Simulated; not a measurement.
# MoN4H6: one molecule under many settings

How do the results and run time of MoN4H6 respond when the settings are drawn wide?

Program: an electronic-structure code, Gaussian basis. Level of theory: the settings change from run to run. These are calculated values, not measurements.

## (1) The molecule

The geometry comes from an earlier relaxation with PBE0-D4 in a triple-zeta def2 set; it is a stationary point, not always the lowest conformer. Mo takes a core potential in def2 sets; no spin-orbit term is included.

SMILES `[NH]=[Mo](=[NH])([NH2])[NH2]`, 11 atoms, charge 0, spin multiplicity 1.

Atoms are counted from 1 here; the program's logs count them from 0.

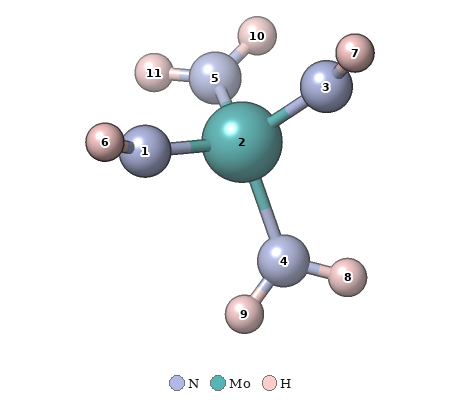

The geometry (nitrogen light blue, molybdenum teal, hydrogen pink); atoms are numbered from 1 in the order of the file.

## (2) RPA/def2-TZVPD

Options: unrestricted orbitals, correlated electrons set to all, high accuracy.

File in.yaml:

```yaml
crystal:
  periodic: [false, false, false]
  atoms:
    - {symbol: N, position_ang: [-0.695758, 1.654283, 0.352966]}
    - {symbol: Mo, position_ang: [0.081857, 0.126586, 0.100368]}
    - {symbol: N, position_ang: [1.632237, -0.059119, 0.851530]}
    - {symbol: N, position_ang: [-1.085035, -1.243687, 0.842500]}
    - {symbol: N, position_ang: [0.342789, -0.076409, -1.818147]}
    - {symbol: H, position_ang: [-0.783311, 2.592333, 0.717350]}
    - {symbol: H, position_ang: [2.426353, 0.230380, 1.404666]}
    - {symbol: H, position_ang: [-0.745357, -2.078429, 1.292202]}
    - {symbol: H, position_ang: [-2.068612, -1.104915, 1.009003]}
    - {symbol: H, position_ang: [1.141724, -0.535827, -2.224398]}
    - {symbol: H, position_ang: [-0.181487, 0.437802, -2.507440]}
basis:
  gaussian: {orbitals: def2-TZVPD}
magnetization: {spin_polarized: true, initial_magnetization: 0}
hamiltonian: {xc: {name: HF}}
correlation: {method: rpa, electrons: all}
accuracy: high
```

Run with:

```bash
$ dft run in.yaml --threads 4 --pin off --events-out ev --progress --plain --max-ram 10444MiB
```

Standard output:

```text
Functional definition: HF
  name "HF"
  cite "Fock, Z. Phys. 61, 126 (1930) doi:10.1007/BF01340294"
  parent pbe
  exchange = exact_x
  correlation = 0
4166 factors; integrals over basis functions are off by at most 1.2e-8 eV
mean field evaluation 1: about -7851.6462 eV, gradient 5.2e1 eV
mean field evaluation 2: about -7851.6562 eV, gradient 5.2e1 eV
mean field evaluation 4: about -7861.0352 eV, gradient 1.2e1 eV
mean field evaluation 8: about -7861.6181 eV, gradient 2.3e-1 eV
mean field evaluation 16: about -7861.4709 eV, gradient 1.2e0 eV
mean field evaluation 32: about -7861.6184 eV, gradient 5.7e-2 eV
mean field -7861.61890466 eV, -288.9091659495 hartree, gradient 2.5e-8 eV, S^2 0.000000; 7 other end points of the search recorded, 0 dependent functions left out
reference -7861.61890466 eV, -288.9091659495 hartree; 24, 24 occupied and 218, 218 virtual orbitals, 4166 factors
Total energy: -7904.74139229 eV, -290.4938881405 hartree
```

Run time: 66 s. Hardware: 4 threads of Arm Neoverse V1, shared host; peak memory 2.4 GiB.

⟨S²⟩ 0.000.

## (3) revPBE0/STO-3G

This run has multiplicity 3.

Changes to in.yaml since step 2:

```diff
@@ -15,6 +15,5 @@
 basis:
-  gaussian: {orbitals: def2-TZVPD}
-magnetization: {spin_polarized: true, initial_magnetization: 0}
-hamiltonian: {xc: {name: HF}}
-correlation: {method: rpa, electrons: all}
-accuracy: high
+  gaussian: {orbitals: STO-3G}
+magnetization: {spin_polarized: true, initial_magnetization: 2}
+hamiltonian: {xc: {name: revPBE0}}
+output: {forces: true}
```

The command is unchanged.

Standard output:

```text
Functional definition: revPBE0
  name "revPBE0"
  cite "Zhang & Yang, Phys. Rev. Lett. 80, 890 (1998) doi:10.1103/PhysRevLett.80.890"
  cite "Adamo & Barone, J. Chem. Phys. 110, 6158 (1999) doi:10.1063/1.478522"
  cite "Perdew, Burke & Ernzerhof, Phys. Rev. Lett. 77, 3865 (1996) doi:10.1103/PhysRevLett.77.3865"
  parameter a = 0.25
  parameter kappa = 1.245
  parameter beta = 0.06672455060314922
  exchange = (1 - a)*pbe_x(kappa = kappa, mu = beta*pi^2/3) + a*exact_x
  correlation = pbe_c(beta = beta)
689 factors; integrals over basis functions are off by at most 5.7e-4 eV
mean field evaluation 1: about -113118.7774 eV, gradient 3.1e1 eV
mean field evaluation 2: about -113045.5888 eV, gradient 1.2e2 eV
mean field evaluation 4: about -113124.8053 eV, gradient 6.1e0 eV
mean field evaluation 8: about -113125.0727 eV, gradient 4.9e-1 eV
mean field evaluation 16: about -113125.0409 eV, gradient 5.8e-3 eV
mean field evaluation 32: about -113125.0409 eV, gradient 6.8e-5 eV
mean field -113125.04093658 eV, -4157.2685755125 hartree, gradient 6.8e-7 eV, S^2 2.013389; 6 other end points of the search recorded, 0 dependent functions left out
the calculation of the forces begins
reference -113125.04096552 eV, -4157.2685765759 hartree; 39, 37 occupied and 14, 16 virtual orbitals, 689 factors
Total energy: -113125.04096552 eV, -4157.2685765759 hartree
Atom 0 at    -0.695758     1.654283     0.352966 Å, force    -0.699157     0.818938    -0.017907 eV/Å
Atom 1 at     0.081857     0.126586     0.100368 Å, force    -2.519680    -4.361699    -3.265804 eV/Å
Atom 2 at     1.632237    -0.059119     0.851530 Å, force     0.950658    -0.394553     0.340320 eV/Å
Atom 3 at    -1.085035    -1.243687     0.842500 Å, force     2.293620     2.720796    -1.357623 eV/Å
Atom 4 at     0.342789    -0.076409    -1.818147 Å, force    -0.449115     0.480396     3.751473 eV/Å
Atom 5 at    -0.783311     2.592333     0.717350 Å, force    -0.273930     2.210345     0.822759 eV/Å
Atom 6 at     2.426353     0.230380     1.404666 Å, force     1.899110     0.612461     1.286989 eV/Å
Atom 7 at    -0.745357    -2.078429     1.292202 Å, force     0.325571    -1.782703     0.813440 eV/Å
Atom 8 at    -2.068612    -1.104915     1.009003 Å, force    -1.956447    -0.102624     0.326104 eV/Å
Atom 9 at     1.141724    -0.535827    -2.224398 Å, force     1.356051    -0.939993    -1.105804 eV/Å
Atom 10 at    -0.181487     0.437802    -2.507440 Å, force    -0.926682     0.738635    -1.593948 eV/Å
Dipole moment:    -0.018181    -0.031614    -0.023640 e Å
```

Run time: 5.5 s. Hardware: 4 threads of Arm Neoverse V1, shared host.

Largest force 6.003 eV/Å, dipole 0.21 D, ⟨S²⟩ 2.013.

## (4) RPBE/ANO-RCC-VTZP

Options: a point charge of 0.50 e beside it, D4 dispersion.

Changes to in.yaml since step 3:

```diff
@@ -15,5 +15,3 @@
 basis:
-  gaussian: {orbitals: STO-3G}
-magnetization: {spin_polarized: true, initial_magnetization: 2}
-hamiltonian: {xc: {name: revPBE0}}
-output: {forces: true}
+  gaussian: {orbitals: ANO-RCC-VTZP, point_charges: [{charge: 0.50, position_ang: [6.831, -0.779, 0.138]}]}
+hamiltonian: {xc: {name: RPBE}, dispersion: d4}
```

Same command.

Standard output:

```text
Functional definition: RPBE
  name "RPBE"
  cite "Hammer, Hansen & Nørskov, Phys. Rev. B 59, 7413 (1999) doi:10.1103/PhysRevB.59.7413"
  cite "Perdew, Burke & Ernzerhof, Phys. Rev. Lett. 77, 3865 (1996) doi:10.1103/PhysRevLett.77.3865"
  parameter kappa = 0.804
  parameter beta = 0.06672455060314922
  exchange = rpbe_x(kappa = kappa, mu = beta*pi^2/3)
  correlation = pbe_c(beta = beta)
1885 factors; their error is unknown
mean field evaluation 1: about -116192.1433 eV, gradient 1.4e2 eV
mean field evaluation 2: about -115950.2675 eV, gradient 3.6e2 eV
mean field evaluation 4: about -116217.6529 eV, gradient 7.3e1 eV
mean field evaluation 8: about -116227.4038 eV, gradient 4.3e0 eV
mean field evaluation 16: about -116227.4047 eV, gradient 7.0e-4 eV
mean field -116227.40472926 eV, -4271.2783420359 hartree, gradient 6.8e-5 eV, S^2 0.000000; 0 other end points of the search recorded, 0 dependent functions left out
reference -116227.40479249 eV, -4271.2783443594 hartree; 38, 38 occupied and 234, 234 virtual orbitals, 1885 factors
Total energy: -116228.33671728 eV, -4271.3125919640 hartree
Relativity: scalar
```

Wall time 7.5 s (4 threads of Arm Neoverse V1, shared host); peak memory 0.62 GiB.

## (5) PBE0/STO-3G

Options: atoms shaken by 0.15 Å, D4 dispersion, high accuracy.

File in.yaml:

```yaml
crystal:
  periodic: [false, false, false]
  atoms:
    - {symbol: N, position_ang: [-0.720868, 1.524284, 0.406939]}
    - {symbol: Mo, position_ang: [0.103317, 0.000182, 0.015108]}
    - {symbol: N, position_ang: [1.741806, -0.120279, 1.033284]}
    - {symbol: N, position_ang: [-0.938510, -1.089327, 0.785356]}
    - {symbol: N, position_ang: [0.302340, -0.059903, -1.986555]}
    - {symbol: H, position_ang: [-0.772270, 2.790553, 0.839883]}
    - {symbol: H, position_ang: [2.383064, 0.138660, 1.487584]}
    - {symbol: H, position_ang: [-0.645429, -2.269399, 1.315950]}
    - {symbol: H, position_ang: [-2.099517, -1.094876, 0.587103]}
    - {symbol: H, position_ang: [1.127157, -0.852929, -2.001465]}
    - {symbol: H, position_ang: [0.027406, 0.472043, -2.204474]}
basis:
  gaussian: {orbitals: STO-3G}
hamiltonian: {xc: {name: PBE0}, dispersion: d4}
accuracy: high
```

Same command.

Standard output:

```text
Functional definition: PBE0
  name "PBE0"
  cite "Adamo & Barone, J. Chem. Phys. 110, 6158 (1999) doi:10.1063/1.478522"
  cite "Perdew, Burke & Ernzerhof, Phys. Rev. Lett. 77, 3865 (1996) doi:10.1103/PhysRevLett.77.3865"
  parent pbe
  parameter a = 0.25
  parameter kappa = 0.804
  parameter beta = 0.06672455060314922
  exchange = (1 - a)*pbe_x(kappa = kappa, mu = beta*pi^2/3) + a*exact_x
  correlation = pbe_c(beta = beta)
1189 factors; integrals over basis functions are off by at most 3.9e-9 eV
mean field evaluation 1: about -113088.1171 eV, gradient 6.9e1 eV
mean field evaluation 2: about -112932.2318 eV, gradient 2.1e2 eV
mean field evaluation 4: about -113101.8421 eV, gradient 1.4e1 eV
mean field evaluation 8: about -113102.3226 eV, gradient 5.6e-1 eV
mean field evaluation 16: about -113102.2638 eV, gradient 1.5e-4 eV
mean field -113102.26382249 eV, -4156.4315320087 hartree, gradient 8.7e-8 eV, S^2 0.000000; 0 other end points of the search recorded, 0 dependent functions left out
reference -113102.26382474 eV, -4156.4315320915 hartree; 38, 38 occupied and 15, 15 virtual orbitals, 1189 factors
Total energy: -113102.51086579 eV, -4156.4406106825 hartree
```

Wall time 2.1 s (4 threads of Arm Neoverse V1, shared host).

## (6) HSE06/def2-mTZVPP

Options: D3(BJ) with three-body dispersion.

File in.yaml:

```yaml
crystal:
  periodic: [false, false, false]
  atoms:
    - {symbol: N, position_ang: [-0.695758, 1.654283, 0.352966]}
    - {symbol: Mo, position_ang: [0.081857, 0.126586, 0.100368]}
    - {symbol: N, position_ang: [1.632237, -0.059119, 0.851530]}
    - {symbol: N, position_ang: [-1.085035, -1.243687, 0.842500]}
    - {symbol: N, position_ang: [0.342789, -0.076409, -1.818147]}
    - {symbol: H, position_ang: [-0.783311, 2.592333, 0.717350]}
    - {symbol: H, position_ang: [2.426353, 0.230380, 1.404666]}
    - {symbol: H, position_ang: [-0.745357, -2.078429, 1.292202]}
    - {symbol: H, position_ang: [-2.068612, -1.104915, 1.009003]}
    - {symbol: H, position_ang: [1.141724, -0.535827, -2.224398]}
    - {symbol: H, position_ang: [-0.181487, 0.437802, -2.507440]}
basis:
  gaussian: {orbitals: def2-mTZVPP}
hamiltonian: {xc: {name: HSE06}, dispersion: d3bjatm}
output: {forces: true}
```

The command is unchanged.

Standard output:

```text
Functional definition: HSE06
  name "HSE06"
  cite "Heyd, Scuseria & Ernzerhof, J. Chem. Phys. 118, 8207 (2003) doi:10.1063/1.1564060"
  cite "Krukau, Vydrov, Izmaylov & Scuseria, J. Chem. Phys. 125, 224106 (2006) doi:10.1063/1.2404663"
  cite "Heyd & Scuseria, J. Chem. Phys. 120, 7274 (2004) doi:10.1063/1.1668634"
  cite "Ernzerhof & Perdew, J. Chem. Phys. 109, 3313 (1998) doi:10.1063/1.476928"
  cite "Perdew, Burke & Ernzerhof, Phys. Rev. Lett. 77, 3865 (1996) doi:10.1103/PhysRevLett.77.3865"
  parent pbe
  parameter a = 0.25
  parameter omega = 0.11/bohr
  # The whole range is PBE's own exchange, as in plane waves. The composition of these papers is wPBEh.
  exchange = pbe_x - a*pbe_x_sr(omega) + a*exact_x_sr(omega)
  correlation = pbe_c
1342 factors; their error is unknown
109 factors; integrals over basis functions are off by at most 6.4e-7 eV
mean field evaluation 1: about -7886.6743 eV, gradient 1.1e2 eV
mean field evaluation 2: about -7762.9030 eV, gradient 2.7e2 eV
mean field evaluation 4: about -7908.5979 eV, gradient 2.6e1 eV
mean field evaluation 8: about -7909.9504 eV, gradient 1.3e-1 eV
mean field evaluation 16: about -7910.0302 eV, gradient 1.7e-3 eV
mean field -7910.03022193 eV, -290.6882490449 hartree, gradient 4.9e-5 eV, S^2 0.000000; 0 other end points of the search recorded, 0 dependent functions left out
the calculation of the forces begins
reference -7910.03030061 eV, -290.6882519364 hartree; 24, 24 occupied and 135, 135 virtual orbitals, 1342 factors
Total energy: -7910.22595270 eV, -290.6954420180 hartree
Atom 0 at    -0.695758     1.654283     0.352966 Å, force    -0.434342     0.596721     0.029196 eV/Å
Atom 1 at     0.081857     0.126586     0.100368 Å, force    -0.117004    -0.202865    -0.149770 eV/Å
Atom 2 at     1.632237    -0.059119     0.851530 Å, force     0.659199    -0.206246     0.261175 eV/Å
Atom 3 at    -1.085035    -1.243687     0.842500 Å, force    -0.205614    -0.252927     0.085700 eV/Å
Atom 4 at     0.342789    -0.076409    -1.818147 Å, force     0.018673    -0.071884    -0.328978 eV/Å
Atom 5 at    -0.783311     2.592333     0.717350 Å, force     0.070158     0.033597     0.052434 eV/Å
Atom 6 at     2.426353     0.230380     1.404666 Å, force    -0.001334     0.085867     0.037324 eV/Å
Atom 7 at    -0.745357    -2.078429     1.292202 Å, force     0.015938    -0.024824     0.032555 eV/Å
Atom 8 at    -2.068612    -1.104915     1.009003 Å, force    -0.036238     0.012984     0.021297 eV/Å
Atom 9 at     1.141724    -0.535827    -2.224398 Å, force     0.041179    -0.004476    -0.015089 eV/Å
Atom 10 at    -0.181487     0.437802    -2.507440 Å, force    -0.010615     0.034053    -0.025843 eV/Å
Dipole moment:     0.019541     0.034155     0.025378 e Å
```

It took 2.9 s on 4 threads of Arm Neoverse V1, shared host; peak memory 0.4 GiB.

Largest force 0.739 eV/Å, dipole 0.22 D.

## (7) wB97M-V/def2-SVPD

Changes to in.yaml since step 6:

```diff
@@ -15,4 +15,4 @@
 basis:
-  gaussian: {orbitals: def2-mTZVPP}
-hamiltonian: {xc: {name: HSE06}, dispersion: d3bjatm}
+  gaussian: {orbitals: def2-SVPD}
+hamiltonian: {xc: {name: wB97M-V}}
 output: {forces: true}
```

The command is unchanged.

Standard output:

```text
Functional definition: wB97M-V
  name "wB97M-V"
  cite "Mardirossian & Head-Gordon, J. Chem. Phys. 144, 214110 (2016) doi:10.1063/1.4952647"
  cite "Becke, J. Chem. Phys. 107, 8554 (1997) doi:10.1063/1.475007"
  cite "Vydrov & Van Voorhis, J. Chem. Phys. 133, 244103 (2010) doi:10.1063/1.3521275"
  # Of w^i u^j: cxij and so on, Table III.
  parameter omega = 0.3/bohr
  parameter cx = 0.15
  parameter cx01 = 1.007
  parameter cx10 = 0.259
  parameter css00 = 0.443
  parameter css04 = -1.437
  parameter css10 = -4.535
  parameter css20 = -3.390
  parameter css43 = 4.278
  parameter cos00 = 1.000
  parameter cos10 = 1.358
  parameter cos20 = 2.924
  parameter cos21 = -8.812
  parameter cos60 = -1.390
  parameter cos61 = 9.142
  parameter b = 6.0
  parameter c = 0.01
  gx(w, u) = 1 - cx + cx01*u + cx10*w
  gss(w, u) = css00 + css04*u^4 + css10*w + css20*w^2 + css43*w^4*u^3
  gos(w, u) = cos00 + cos10*w + (cos20 + cos21*u)*w^2 + (cos60 + cos61*u)*w^6
  exchange = spin_sum(e_x_unif_sr(omega)*gx(b97_w, b97_u_x)) + cx*exact_x_sr(omega) + exact_x_lr(omega)
  correlation = spin_sum(e_c_pw_mod_same_spin*gss(b97_w, b97_u_same))
      + integral(e_c_pw_mod_opposite_spin*gos(b97_w_opposite, b97_u_opposite)) + vv10(b, c)
1405 factors; their error is unknown
517 factors; integrals over basis functions are off by at most 3.9e-6 eV
mean field evaluation 1: about -7891.0553 eV, gradient 8.8e1 eV
mean field evaluation 2: about -7862.8244 eV, gradient 1.5e2 eV
mean field evaluation 4: about -7906.1208 eV, gradient 5.8e0 eV
mean field evaluation 8: about -7906.1879 eV, gradient 1.1e-1 eV
mean field evaluation 16: about -7906.1760 eV, gradient 6.2e-4 eV
mean field -7906.17597647 eV, -290.5466081366 hartree, gradient 5.6e-5 eV, S^2 0.000000; 0 other end points of the search recorded, 0 dependent functions left out
the calculation of the forces begins
reference -7906.17605348 eV, -290.5466109666 hartree; 24, 24 occupied and 138, 138 virtual orbitals, 1405 factors
Total energy: -7906.17605348 eV, -290.5466109666 hartree
Atom 0 at    -0.695758     1.654283     0.352966 Å, force     0.079234    -0.238646    -0.061483 eV/Å
Atom 1 at     0.081857     0.126586     0.100368 Å, force     0.073944     0.128684     0.098373 eV/Å
Atom 2 at     1.632237    -0.059119     0.851530 Å, force    -0.224338    -0.013335    -0.128801 eV/Å
Atom 3 at    -1.085035    -1.243687     0.842500 Å, force     0.087884     0.096586    -0.084402 eV/Å
Atom 4 at     0.342789    -0.076409    -1.818147 Å, force    -0.036480    -0.007437     0.150619 eV/Å
Atom 5 at    -0.783311     2.592333     0.717350 Å, force    -0.012924     0.169756     0.067556 eV/Å
Atom 6 at     2.426353     0.230380     1.404666 Å, force     0.142437     0.055110     0.101066 eV/Å
Atom 7 at    -0.745357    -2.078429     1.292202 Å, force     0.073705    -0.210307     0.104379 eV/Å
Atom 8 at    -2.068612    -1.104915     1.009003 Å, force    -0.242591     0.021830     0.036593 eV/Å
Atom 9 at     1.141724    -0.535827    -2.224398 Å, force     0.187526    -0.117554    -0.108315 eV/Å
Atom 10 at    -0.181487     0.437802    -2.507440 Å, force    -0.128397     0.115313    -0.175584 eV/Å
Dipole moment:     0.020929     0.036562     0.027167 e Å
```

Run time: 11 s. Hardware: 4 threads of Arm Neoverse V1, shared host; peak memory 0.6 GiB.

Largest force 0.259 eV/Å, dipole 0.24 D.

## (8) PBE0/def2-SVP

Set apart from the defaults: coordinates scaled by 1.12, a point charge of 2.00 e beside it, D3(BJ) with three-body dispersion, high accuracy.

File in.yaml:

```yaml
crystal:
  periodic: [false, false, false]
  atoms:
    - {symbol: N, position_ang: [-0.779249, 1.852797, 0.395322]}
    - {symbol: Mo, position_ang: [0.091680, 0.141776, 0.112412]}
    - {symbol: N, position_ang: [1.828106, -0.066213, 0.953714]}
    - {symbol: N, position_ang: [-1.215239, -1.392930, 0.943600]}
    - {symbol: N, position_ang: [0.383924, -0.085578, -2.036325]}
    - {symbol: H, position_ang: [-0.877309, 2.903413, 0.803432]}
    - {symbol: H, position_ang: [2.717516, 0.258026, 1.573226]}
    - {symbol: H, position_ang: [-0.834800, -2.327840, 1.447266]}
    - {symbol: H, position_ang: [-2.316846, -1.237504, 1.130084]}
    - {symbol: H, position_ang: [1.278730, -0.600126, -2.491325]}
    - {symbol: H, position_ang: [-0.203266, 0.490338, -2.808332]}
basis:
  gaussian: {orbitals: def2-SVP, point_charges: [{charge: 2.00, position_ang: [6.745, 0.281, -0.498]}]}
hamiltonian: {xc: {name: PBE0}, dispersion: d3bjatm}
accuracy: high
```

The command is unchanged.

Standard output:

```text
Functional definition: PBE0
  name "PBE0"
  cite "Adamo & Barone, J. Chem. Phys. 110, 6158 (1999) doi:10.1063/1.478522"
  cite "Perdew, Burke & Ernzerhof, Phys. Rev. Lett. 77, 3865 (1996) doi:10.1103/PhysRevLett.77.3865"
  parent pbe
  parameter a = 0.25
  parameter kappa = 0.804
  parameter beta = 0.06672455060314922
  exchange = (1 - a)*pbe_x(kappa = kappa, mu = beta*pi^2/3) + a*exact_x
  correlation = pbe_c(beta = beta)
2777 factors; integrals over basis functions are off by at most 8.3e-8 eV
mean field evaluation 1: about -7872.8060 eV, gradient 1.1e2 eV
mean field evaluation 2: about -7629.0806 eV, gradient 2.8e2 eV
mean field evaluation 4: about -7897.6032 eV, gradient 2.7e1 eV
mean field evaluation 8: about -7899.2786 eV, gradient 4.5e0 eV
mean field evaluation 16: about -7899.5464 eV, gradient 2.8e-2 eV
mean field evaluation 32: about -7899.5464 eV, gradient 8.1e-8 eV
mean field -7899.54640040 eV, -290.3029757097 hartree, gradient 8.1e-8 eV, S^2 0.000000; 0 other end points of the search recorded, 0 dependent functions left out
reference -7899.54640567 eV, -290.3029759034 hartree; 24, 24 occupied and 93, 93 virtual orbitals, 2777 factors
Total energy: -7899.76513483 eV, -290.3110140519 hartree
```

Wall time 4.7 s (4 threads of Arm Neoverse V1, shared host); peak memory 0.55 GiB.

(Part 1 of 2 ends here.)
